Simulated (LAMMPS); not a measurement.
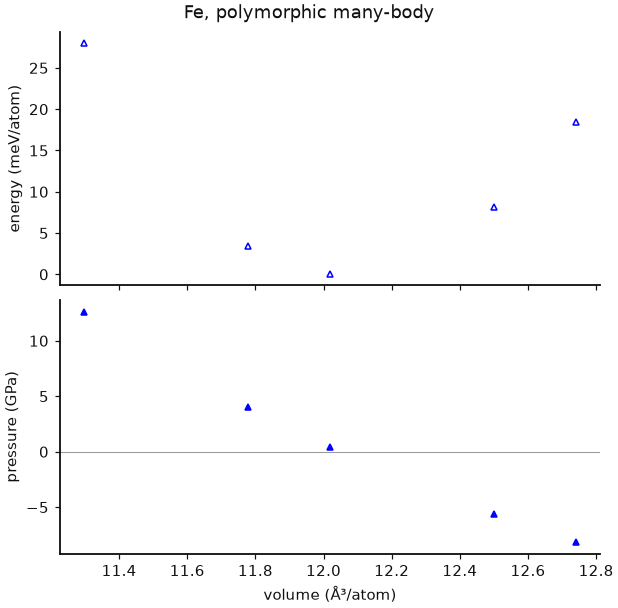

The figure shows the energy and pressure against volume for Fe, space group Im-3m (No. 229).

Cell as given: a = 2.499 Å, b = 2.499 Å, c = 2.499 Å, α = 109.47°, β = 109.47°, γ = 109.47°; 1 atom.

Calculation (LAMMPS 22 Jul 2025 update 4): interatomic potential or force field; energies at scaled volumes of the given cell, shape and fractions fixed unless a setting frees them, counted from the fit's minimum, third-order Birch-Murnaghan fit.

```json
{"setting": "method", "value": "polymorphic many-body"}
{"setting": "potentials", "value": "FeCH_BOP_I.poly"}
```

The points at volume 11.54 Å³/atom and 12.26 Å³/atom are left out of the plot. What values does the calculation give there?

```tsv
volume (Å³/atom)	energy (meV/atom)	pressure (GPa)
11.54	12.48	8.11
12.26	1.80	-2.74
```

Cost: the LAMMPS run behind this needed 0.18 s of wall time on one thread of Arm Neoverse V2. The command was `lmp -in in.lammps -log none -nocite`. The host was shared with other jobs.
